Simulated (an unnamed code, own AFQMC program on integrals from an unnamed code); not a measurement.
# BNH4 (singlet): quantum Monte Carlo beside coupled cluster at scale of all distances = 1.752, 6-31G

Aim: compute BNH4 (singlet) with auxiliary-field quantum Monte Carlo on the same integrals as coupled cluster, and set the energies side by side.

The runs use the unnamed code, Gaussian basis, and an in-house AFQMC program on its integrals; all values are calculated; 6-31G, frozen cores.

The runs, in order: PBE (unrestricted); r2SCAN (unrestricted); PBE0 (unrestricted); B3LYP (unrestricted); wB97M-V (unrestricted); B2PLYP (unrestricted); CCSD(T) on RHF; CCSDT(Q) on RHF; Phaseless AFQMC, CISD trial on RHF; Phaseless AFQMC, single-determinant trial on RHF; Free-projection AFQMC, CISD trial on RHF; UHF; CCSD(T) on UHF; CCSDT(Q) on UHF; Phaseless AFQMC, CISD trial on UHF; Phaseless AFQMC, single-determinant trial on UHF; Free-projection AFQMC, CISD trial on UHF.

6 further runs of the same task are left out: 6 that didn't finish.

### 1 The geometry

The geometry derives from a PBE0/def2-TZVP stationary point (not a proven minimum). All distances are scaled together.

6 atoms, charge 0, spin multiplicity 1.

Atoms are counted from 1 here; the program's logs count them from 0.

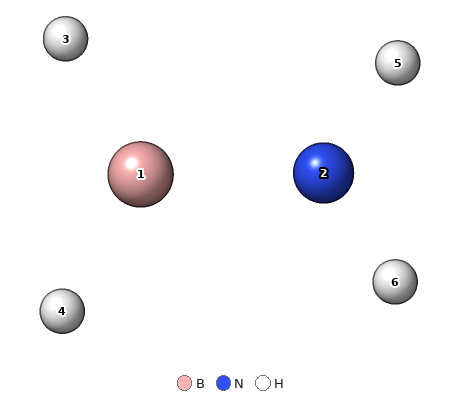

The geometry (boron pink, nitrogen blue, hydrogen white); atoms are numbered from 1 in the order of the file.

### 2 PBE (unrestricted)

File in.yaml:

```yaml
crystal:
  periodic: [false, false, false]
  atoms:
    - {symbol: B, position_ang: [0.000000, 0.000000, 1.344056]}
    - {symbol: N, position_ang: [0.000000, 0.000000, -1.082411]}
    - {symbol: H, position_ang: [0.000000, 1.834176, 2.360943]}
    - {symbol: H, position_ang: [0.000000, -1.834176, 2.360943]}
    - {symbol: H, position_ang: [0.000000, 1.474047, -2.048217]}
    - {symbol: H, position_ang: [0.000000, -1.474047, -2.048217]}
basis:
  gaussian: {orbitals: 6-31G}
magnetization: {spin_polarized: true, initial_magnetization: 0}
hamiltonian: {xc: {name: PBE}}
output: {orbitals: {seedname: orbitals}}
```

Launch:

```console
dft run in.yaml --threads 1 --pin off --events-out ev --progress --plain --max-ram 1382MiB
```

Output:

```text
Functional definition: PBE
  name "PBE"
  cite "Perdew, Burke & Ernzerhof, Phys. Rev. Lett. 77, 3865 (1996) doi:10.1103/PhysRevLett.77.3865"
  parent pbe
  parameter kappa = 0.804
  parameter beta = 0.06672455060314922
  exchange = pbe_x(kappa = kappa, mu = beta*pi^2/3)
  correlation = pbe_c(beta = beta)
386 factors; integrals over basis functions are off by at most 2.2e-4 eV
mean field evaluation 1: about -2198.7252 eV, gradient 4.9e1 eV
mean field evaluation 2: about -2053.8026 eV, gradient 8.9e1 eV
mean field evaluation 4: about -2042.3749 eV, gradient 1.0e2 eV
mean field evaluation 8: about -2211.6669 eV, gradient 3.0e-1 eV
mean field evaluation 16: about -2211.7093 eV, gradient 1.9e0 eV
mean field evaluation 32: about -2212.4188 eV, gradient 3.0e-2 eV
mean field evaluation 64: about -2212.3063 eV, gradient 3.2e0 eV
mean field evaluation 96: about -2211.2034 eV, gradient 5.4e0 eV
mean field evaluation 128: about -2212.0941 eV, gradient 6.4e0 eV
mean field evaluation 160: about -2210.2615 eV, gradient 7.8e0 eV
mean field -2212.41884443 eV, -81.3048929016 hartree, gradient 1.3e-5 eV, S^2 1.259938; 16 other end points of the search recorded, 0 dependent functions left out
reference -2212.41887944 eV, -81.3048941881 hartree; 8, 8 occupied and 18, 18 virtual orbitals, 386 factors
Total energy: -2212.41887944 eV, -81.3048941881 hartree
```

It took 4.2 s on 1 thread of Intel Xeon Platinum 8488C (Sapphire Rapids), shared host.

From the report: ⟨S²⟩ of the determinant 1.260 (pure singlet: 0.00). The determinant is far from a pure spin state, so its energy mixes those of several spin states (harmless only where they are near-degenerate, as at dissociation).

### 3 r2SCAN (unrestricted)

in.yaml, as its differences from that of step 2:

```diff
@@ -12,3 +12,2 @@
 magnetization: {spin_polarized: true, initial_magnetization: 0}
-hamiltonian: {xc: {name: PBE}}
-output: {orbitals: {seedname: orbitals}}
+hamiltonian: {xc: {name: r2SCAN}}
```

Launched as before.

Output, shortened:

```text
Functional definition: r2SCAN
  name "r2SCAN"
  cite "Furness, Kaplan, Ning, Perdew & Sun, J. Phys. Chem. Lett. 11, 8208 (2020) doi:10.1021/acs.jpclett.0c02405"
  cite "Furness, Kaplan, Ning, Perdew & Sun, J. Phys. Chem. Lett. 11, 9248 (2020) doi:10.1021/acs.jpclett.0c03077"
  parent r2scan
[...]
386 factors; integrals over basis functions are off by at most 2.2e-4 eV
[...]
mean field -2213.89722337 eV, -81.3592223254 hartree, gradient 1.4e-5 eV, S^2 1.642054; 9 other end points of the search recorded, 0 dependent functions left out
reference -2213.89723197 eV, -81.3592226414 hartree; 8, 8 occupied and 18, 18 virtual orbitals, 386 factors
Total energy: -2213.89723197 eV, -81.3592226414 hartree
```

Wall time 4.2 s (1 thread of Intel Xeon Platinum 8488C (Sapphire Rapids), shared host).

From the report: ⟨S²⟩ of the determinant 1.642 (pure singlet: 0.00). The determinant is far from a pure spin state, so its energy mixes those of several spin states (harmless only where they are near-degenerate, as at dissociation).

### 4 PBE0 (unrestricted)

in.yaml, as its differences from that of step 3:

```diff
@@ -12,2 +12,3 @@
 magnetization: {spin_polarized: true, initial_magnetization: 0}
-hamiltonian: {xc: {name: r2SCAN}}
+hamiltonian: {xc: {name: PBE0}}
+output: {orbitals: {seedname: orbitals}}
```

Launched as before.

Output, shortened:

```text
Functional definition: PBE0
  name "PBE0"
  cite "Adamo & Barone, J. Chem. Phys. 110, 6158 (1999) doi:10.1063/1.478522"
  cite "Perdew, Burke & Ernzerhof, Phys. Rev. Lett. 77, 3865 (1996) doi:10.1103/PhysRevLett.77.3865"
  parent pbe
[...]
386 factors; integrals over basis functions are off by at most 2.2e-4 eV
[...]
mean field -2211.94607941 eV, -81.2875191072 hartree, gradient 1.3e-5 eV, S^2 1.680183; 5 other end points of the search recorded, 0 dependent functions left out
reference -2211.94610668 eV, -81.2875201097 hartree; 8, 8 occupied and 18, 18 virtual orbitals, 386 factors
Total energy: -2211.94610668 eV, -81.2875201097 hartree
```

Run time: 1.9 s. Hardware: 1 thread of Intel Xeon Platinum 8488C (Sapphire Rapids), shared host.

From the report: ⟨S²⟩ of the determinant 1.680 (pure singlet: 0.00). The determinant is far from a pure spin state, so its energy mixes those of several spin states (harmless only where they are near-degenerate, as at dissociation).

### 5 B3LYP (unrestricted)

in.yaml, as its differences from that of step 4:

```diff
@@ -12,3 +12,2 @@
 magnetization: {spin_polarized: true, initial_magnetization: 0}
-hamiltonian: {xc: {name: PBE0}}
-output: {orbitals: {seedname: orbitals}}
+hamiltonian: {xc: {name: B3LYP}}
```

Launched as before.

Output, shortened:

```text
Functional definition: B3LYP
  name "B3LYP"
  cite "Stephens, Devlin, Chabalowski & Frisch, J. Phys. Chem. 98, 11623 (1994) doi:10.1021/j100096a001"
  cite "Becke, Phys. Rev. A 38, 3098 (1988) doi:10.1103/PhysRevA.38.3098"
  cite "Lee, Yang & Parr, Phys. Rev. B 37, 785 (1988) doi:10.1103/PhysRevB.37.785"
  cite "Vosko, Wilk & Nusair, Can. J. Phys. 58, 1200 (1980) doi:10.1139/p80-159"
[...]
386 factors; integrals over basis functions are off by at most 2.2e-4 eV
[...]
mean field -2215.45514456 eV, -81.4164748732 hartree, gradient 7.8e-6 eV, S^2 1.536042; 7 other end points of the search recorded, 0 dependent functions left out
reference -2215.45541487 eV, -81.4164848070 hartree; 8, 8 occupied and 18, 18 virtual orbitals, 386 factors
Total energy: -2215.45541487 eV, -81.4164848070 hartree
```

Run time: 2.3 s. Hardware: 1 thread of Intel Xeon Platinum 8488C (Sapphire Rapids), shared host.

From the report: ⟨S²⟩ of the determinant 1.536 (pure singlet: 0.00). The determinant is far from a pure spin state, so its energy mixes those of several spin states (harmless only where they are near-degenerate, as at dissociation).

### 6 wB97M-V (unrestricted)

in.yaml, as its differences from that of step 5:

```diff
@@ -12,2 +12,3 @@
 magnetization: {spin_polarized: true, initial_magnetization: 0}
-hamiltonian: {xc: {name: B3LYP}}
+hamiltonian: {xc: {name: wB97M-V}}
+output: {orbitals: {seedname: orbitals}}
```

The command is unchanged.

Output, shortened:

```text
Functional definition: wB97M-V
  name "wB97M-V"
  cite "Mardirossian & Head-Gordon, J. Chem. Phys. 144, 214110 (2016) doi:10.1063/1.4952647"
  cite "Becke, J. Chem. Phys. 107, 8554 (1997) doi:10.1063/1.475007"
  cite "Vydrov & Van Voorhis, J. Chem. Phys. 133, 244103 (2010) doi:10.1063/1.3521275"
  # Of w^i u^j: cxij and so on, Table III.
[...]
  gx(w, u) = 1 - cx + cx01*u + cx10*w
  gss(w, u) = css00 + css04*u^4 + css10*w + css20*w^2 + css43*w^4*u^3
  gos(w, u) = cos00 + cos10*w + (cos20 + cos21*u)*w^2 + (cos60 + cos61*u)*w^6
[...]
      + integral(e_c_pw_mod_opposite_spin*gos(b97_w_opposite, b97_u_opposite)) + vv10(b, c)
386 factors; integrals over basis functions are off by at most 2.2e-4 eV
130 factors; integrals over basis functions are off by at most 1.4e-5 eV
[...]
mean field -2213.09743377 eV, -81.3298305997 hartree, gradient 1.6e-5 eV, S^2 1.660079; 6 other end points of the search recorded, 0 dependent functions left out
reference -2213.09746515 eV, -81.3298317530 hartree; 8, 8 occupied and 18, 18 virtual orbitals, 386 factors
Total energy: -2213.09746515 eV, -81.3298317530 hartree
```

Run time: 8.5 s. Hardware: 1 thread of Intel Xeon Platinum 8488C (Sapphire Rapids), shared host.

From the report: ⟨S²⟩ of the determinant 1.660 (pure singlet: 0.00). The determinant is far from a pure spin state, so its energy mixes those of several spin states (harmless only where they are near-degenerate, as at dissociation).

### 7 B2PLYP (unrestricted)

in.yaml, as its differences from that of step 6:

```diff
@@ -12,3 +12,3 @@
 magnetization: {spin_polarized: true, initial_magnetization: 0}
-hamiltonian: {xc: {name: wB97M-V}}
-output: {orbitals: {seedname: orbitals}}
+hamiltonian: {xc: {name: B2PLYP}}
+correlation: {electrons: outside_noble_gas}
```

Launched as before.

Output, shortened:

```text
Functional definition: B2PLYP
  name "B2PLYP"
  cite "Grimme, J. Chem. Phys. 124, 034108 (2006) doi:10.1063/1.2148954"
  cite "Becke, Phys. Rev. A 38, 3098 (1988) doi:10.1103/PhysRevA.38.3098"
  cite "Lee, Yang & Parr, Phys. Rev. B 37, 785 (1988) doi:10.1103/PhysRevB.37.785"
[...]
386 factors; integrals over basis functions are off by at most 2.2e-4 eV
[...]
mean field -2210.28778206 eV, -81.2265778037 hartree, gradient 1.6e-6 eV, S^2 2.239809; 14 other end points of the search recorded, 0 dependent functions left out
2 core orbitals not correlated: weight in the atoms' cores, before any rotation towards them, 1.000 or more for the frozen orbitals, at most 0.000 for the correlated occupied ones
reference -2210.28795699 eV, -81.2265842324 hartree; 6, 6 occupied and 18, 18 virtual orbitals, 386 factors
second order -4.09510282 eV of doubles, -0.00000000 eV of singles
Total energy: -2211.39363475 eV, -81.2672171406 hartree
```

Run time: 4.5 s. Hardware: 1 thread of Intel Xeon Platinum 8488C (Sapphire Rapids), shared host.

From the report: ⟨S²⟩ of the determinant 2.240 (pure singlet: 0.00). The determinant is far from a pure spin state, so its energy mixes those of several spin states (harmless only where they are near-degenerate, as at dissociation).

### 8 CCSD(T) on RHF

in.yaml, as its differences from that of step 7:

```diff
@@ -11,4 +11,3 @@
   gaussian: {orbitals: 6-31G}
-magnetization: {spin_polarized: true, initial_magnetization: 0}
-hamiltonian: {xc: {name: B2PLYP}}
-correlation: {electrons: outside_noble_gas}
+magnetization: {spin_polarized: false}
+correlation: {method: ccsd_t, electrons: outside_noble_gas, hamiltonian_folder: ham}
```

Launched as before.

Output, shortened:

```text
Functional definition: HF
  name "HF"
  cite "Fock, Z. Phys. 61, 126 (1930) doi:10.1007/BF01340294"
  parent pbe
[...]
386 factors; integrals over basis functions are off by at most 2.2e-4 eV
[...]
mean field -2196.19989286 eV, -80.7088574250 hartree, gradient 1.6e-6 eV, S^2 0.000000; 7 other end points of the search recorded, 0 dependent functions left out; unrestricted orbitals would lower it
[...]
determinant -2196.19989286 eV, -80.7088574250 hartree, with singles and doubles -2204.80947775 eV, -81.0252538337 hartree
determinant -2193.44398230 eV, -80.6075795798 hartree, with singles and doubles -2202.20764064 eV, -80.9296380836 hartree
determinant -2189.82289954 eV, -80.4745072429 hartree, with singles and doubles -2204.52379404 eV, -81.0147551510 hartree
determinant -2185.32237896 eV, -80.3091161622 hartree, with no singles and doubles
unrestricted determinant -2202.18976591 eV, -80.9289811993 hartree, S^2 3.0011
2 core orbitals not correlated: weight in the atoms' cores, before any rotation towards them, 1.000 or more for the frozen orbitals, at most 0.000 for the correlated occupied ones
reference -2196.19989286 eV, -80.7088574250 hartree; 6, 6 occupied and 18, 18 virtual orbitals, 386 factors
second order -6.76030505 eV of doubles, -0.00000000 eV of singles
cycle   1  -8.60974057 eV  change   -1.6e-4 eV  update   1.9e-2
[...]
cycle  13  -8.69314217 eV  change    1.7e-6 eV  update   1.1e-5
perturbative correction -0.79895083 eV, -0.0293609016 hartree
Total energy: -2205.69198587 eV, -81.0576854091 hartree
```

Run time: 1.1 s. Hardware: 1 thread of Intel Xeon Platinum 8488C (Sapphire Rapids), shared host.

From the report: correlation -9.4921 eV; T1 0.083; largest double amplitude 0.16.

This run also writes the integrals to the folder ham.

### 9 CCSDT(Q) on RHF

in.yaml, as its differences from that of step 8:

```diff
@@ -12,2 +12,2 @@
 magnetization: {spin_polarized: false}
-correlation: {method: ccsd_t, electrons: outside_noble_gas, hamiltonian_folder: ham}
+correlation: {method: ccsdt_q, electrons: outside_noble_gas}
```

Same command.

Output, shortened:

```text
Functional definition: HF
  name "HF"
  cite "Fock, Z. Phys. 61, 126 (1930) doi:10.1007/BF01340294"
  parent pbe
[...]
621 factors; integrals over basis functions are off by at most 6.5e-8 eV
[...]
mean field -2196.19996325 eV, -80.7088600117 hartree, gradient 1.6e-6 eV, S^2 0.000000; 7 other end points of the search recorded, 0 dependent functions left out; unrestricted orbitals would lower it
[...]
determinant -2196.19996325 eV, -80.7088600117 hartree, with singles and doubles -2204.80955979 eV, -81.0252568486 hartree
determinant -2193.44404956 eV, -80.6075820514 hartree, with singles and doubles -2202.20772626 eV, -80.9296412301 hartree
determinant -2189.82302247 eV, -80.4745117604 hartree, with singles and doubles -2204.52368226 eV, -81.0147510433 hartree
determinant -2185.32250048 eV, -80.3091206279 hartree, with no singles and doubles
unrestricted determinant -2202.18985352 eV, -80.9289844188 hartree, S^2 3.0011
2 core orbitals not correlated: weight in the atoms' cores, before any rotation towards them, 1.000 or more for the frozen orbitals, at most 0.000 for the correlated occupied ones
reference -2196.19996325 eV, -80.7088600117 hartree; 6, 6 occupied and 18, 18 virtual orbitals, 621 factors
second order -6.76038194 eV of doubles, -0.00000000 eV of singles
cycle   1  -7.26668184 eV  change   -5.1e-1 eV  update   2.1e-1
[...]
cycle  35  -9.72141023 eV  change   -4.8e-7 eV  update   4.4e-7
perturbative correction -0.70378734 eV, -0.0258637076 hartree
Total energy: -2206.62516082 eV, -81.0919789560 hartree
```

Wall time 2.9 s (1 thread of Intel Xeon Platinum 8488C (Sapphire Rapids), shared host).

From the report: correlation -10.4252 eV; T1 0.139; largest double amplitude 0.25.

### 10 Phaseless AFQMC, CISD trial on RHF

It reads the integrals that the CCSD(T) run on this determinant wrote.

Launch:

```console
afqmc ham --method phaseless --trial cisd --walkers 70 --populations 1 --least-time 40 --time-step 0.005 --steps-per-block 50 --equilibration-blocks 40 --max-blocks 300 --target-error 0.00084 --factor-cut 1e-05 --seed 9514 --release-times 0.24,0.51,0.99,1.62,2.4 --release-step 0.03 --release-every 4 --taylor-order 6
```

Output:

```text
orbitals 24  electrons 6 6  factors 141 of 386
reference energy -80.70885743 Eh
CCSD correlation -0.31946701 Eh in 19 cycles, weight of the determinant in the CISD state 0.6074
energy of the start -81.028325 Eh
 block  time / (1/Eh)  mean weight  energy / Eh
     1     0.250  1.0008  -81.018720
     2     0.500  1.0000  -81.016969
     3     0.750  0.9990  -81.017961
     4     1.000  0.9995  -81.019397
     5     1.250  1.0005  -81.024695
     6     1.500  1.0000  -81.030150
     7     1.750  1.0015  -81.026082
     8     2.000  1.0007  -81.032151
     9     2.250  0.9993  -81.024084
    10     2.500  1.0010  -81.035523
    17     4.250  1.0024  -81.042394
    25     6.250  1.0026  -81.050099
    33     8.250  1.0013  -81.096009
    41    10.250  0.9981  -81.078430
    49    12.250  0.9996  -81.026217
    57    14.250  0.9980  -81.077485
    65    16.250  1.0000  -81.037082
    73    18.250  1.0009  -81.033015
    81    20.250  0.9994  -81.058638
    89    22.250  1.0013  -81.056803
    97    24.250  1.0035  -81.026228
   105    26.250  1.0006  -81.043450
   113    28.250  1.0004  -81.027508
   121    30.250  1.0013  -81.058035
   129    32.250  0.9965  -81.018925
   137    34.250  1.0023  -81.037514
   145    36.250  1.0014  -81.072110
   153    38.250  1.0013  -81.082585
   161    40.250  1.0035  -81.061479
   169    42.250  1.0018  -81.037441
   177    44.250  1.0028  -81.035919
   185    46.250  0.9975  -81.074647
   193    48.250  1.0000  -81.067494
   201    50.250  1.0019  -81.026843
   209    52.250  1.0004  -81.041913
   217    54.250  1.0008  -81.058444
   225    56.250  1.0011  -81.024854
   233    58.250  0.9995  -81.054139
   241    60.250  0.9996  -81.032721
   249    62.250  1.0021  -81.008816
   257    64.250  1.0012  -81.013884
   265    66.250  0.9960  -81.037359
   273    68.250  1.0008  -81.041570
   281    70.250  0.9994  -81.078587
   289    72.250  0.9996  -81.013337
   297    74.250  1.0010  -81.026320
   305    76.250  1.0031  -81.080802
   313    78.250  1.0010  -81.043714
   321    80.250  0.9993  -81.038703
   329    82.250  0.9990  -81.012583
   337    84.250  0.9992  -81.066846
blocks merged  error / Eh  count
     1  0.001273  300
     2  0.001495  150
     4  0.001696  75
     8  0.001676  37
    16  0.002031  18
    32  0.002554  9
released: time / (1/Eh)  energy / Eh  error  mean overlap
  0.24  -81.048772  0.002734  1.0036
  0.51  -81.047588  0.002673  1.0073
  0.99  -81.059953  0.003447  0.9868
  1.62  -81.058999  0.004509  0.9995
  2.40  -81.051538  0.007417  1.0500
energy -81.047231 +/- 0.002031 Eh
```

Energy -2205.4075 ± 0.0553 eV. Caveats: constraint bias not in the error; error above the target. The error still grows with block length (0.0456 to 0.0695 eV), so the bar may be too small.

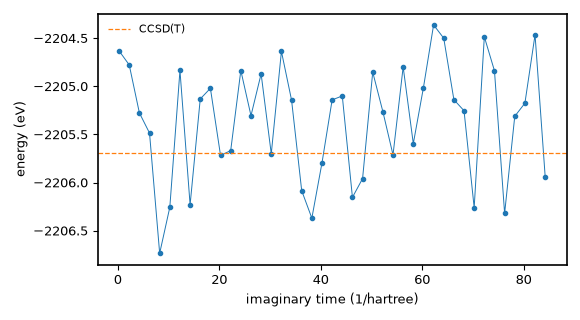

Block energies along the walk.

### 11 Phaseless AFQMC, single-determinant trial on RHF

It reads the integrals that the CCSD(T) run on this determinant wrote.

Launch:

```console
afqmc ham --method phaseless --trial hf --walkers 140 --populations 1 --least-time 40 --time-step 0.005 --steps-per-block 20 --equilibration-blocks 160 --max-blocks 600 --target-error 0.00252 --factor-cut 1e-05 --seed 7853 --taylor-order 6
```

Output:

```text
orbitals 24  electrons 6 6  factors 141 of 386
reference energy -80.70885743 Eh
CCSD correlation -0.31946701 Eh in 19 cycles, weight of the determinant in the CISD state 0.6074
energy of the start -80.708858 Eh
 block  time / (1/Eh)  mean weight  energy / Eh
     1     0.100  1.0016  -80.745704
     2     0.200  1.0005  -80.777508
     3     0.300  1.0018  -80.800254
     4     0.400  1.0001  -80.825517
     5     0.500  1.0008  -80.852681
     6     0.600  1.0017  -80.873043
     7     0.700  1.0008  -80.890354
     8     0.800  1.0022  -80.911622
     9     0.900  0.9995  -80.915971
    10     1.000  1.0014  -80.946473
    20     2.000  1.0012  -80.985879
    39     3.900  0.9995  -81.033944
    58     5.800  0.9999  -81.016907
    77     7.700  0.9987  -81.014064
    96     9.600  0.9992  -81.025200
   115    11.500  1.0003  -81.008873
   134    13.400  1.0006  -80.994940
   153    15.300  1.0007  -81.146565
   172    17.200  0.9988  -81.033995
   191    19.100  0.9991  -81.096558
   210    21.000  1.0004  -81.074344
   229    22.900  1.0003  -81.035441
   248    24.800  1.0004  -81.109461
   267    26.700  1.0005  -80.984975
   286    28.600  0.9989  -81.018619
   305    30.500  1.0005  -81.061616
   324    32.400  1.0007  -81.054905
   343    34.300  1.0019  -81.098724
   362    36.200  0.9989  -81.008247
   381    38.100  1.0013  -81.058537
   400    40.000  1.0016  -81.066233
   419    41.900  1.0008  -81.017797
   438    43.800  1.0019  -81.085058
   457    45.700  0.9991  -81.059836
   476    47.600  1.0021  -81.122520
   495    49.500  0.9986  -81.024859
   514    51.400  1.0001  -81.092718
   533    53.300  0.9976  -81.043657
   552    55.200  0.9992  -80.994138
   571    57.100  1.0029  -81.010699
   590    59.000  0.9998  -81.045739
   609    60.900  1.0016  -81.128199
   628    62.800  1.0013  -81.037536
   647    64.700  0.9999  -80.987629
   666    66.600  1.0007  -81.038634
   685    68.500  1.0004  -80.996853
   704    70.400  0.9975  -81.063997
   723    72.300  0.9957  -81.096896
   742    74.200  1.0008  -81.128769
blocks merged  error / Eh  count
     1  0.001877  600
     2  0.002452  300
     4  0.003146  150
     8  0.003886  75
    16  0.004561  37
    32  0.004278  18
    64  0.003937  9
energy -81.045463 +/- 0.004561 Eh
```

Energy -2205.3594 ± 0.1241 eV. Caveats: constraint bias not in the error; error above the target.

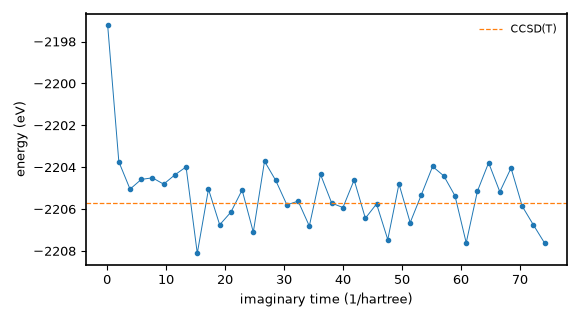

Block energies along the walk.

(Part 1 of 2 ends here.)
